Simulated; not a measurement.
# Relaxation around a Li interstitial in LiTaO₃

A Li interstitial in LiTaO₃, a crystal with space group R3c: charge state −1, in a supercell of 81 atoms whose total spin moment was set to 2 μB. The atoms were relaxed with PBEsol.

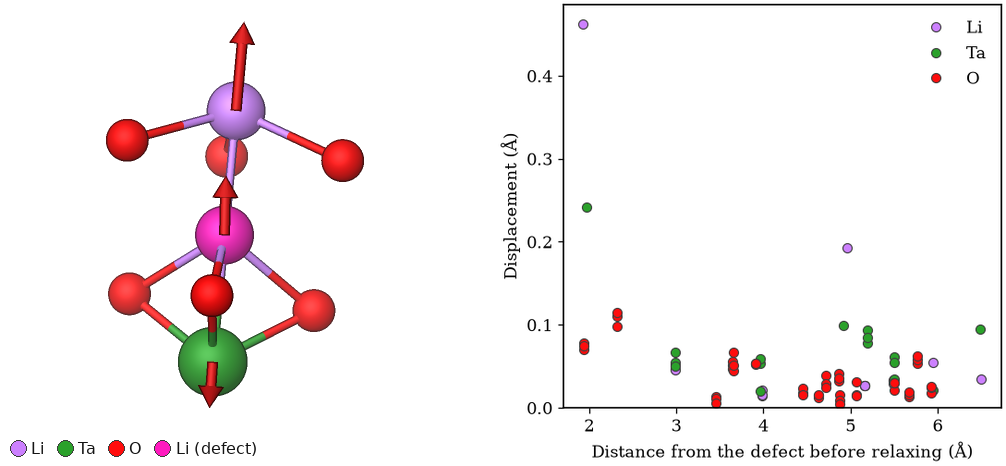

Left: the surroundings of the defect before relaxing, with arrows 3 times as long as the displacements. Right: how far each other atom moves.

The nearest neighbours of the Li atom are one Li, three O and one Ta. Their distance from it grows from 1.94 to 2.15 Å on average. Three O from farther out come as near as that, 2.08–2.09 Å away. Li itself leaves the site's centre by 0.31 Å. The largest displacement of another atom is 0.46 Å; beyond 5.1 Å, half the shortest distance between a defect and its periodic image, no atom moves by more than 0.10 Å.

Run time: 9.6 min on 4 threads of Arm Neoverse V1, shared host (relaxation of atoms, PBEsol, spin-polarised, Li17Ta16O48, 81 atoms, charge -1, k-mesh 1×1×1, cutoff 420 eV).
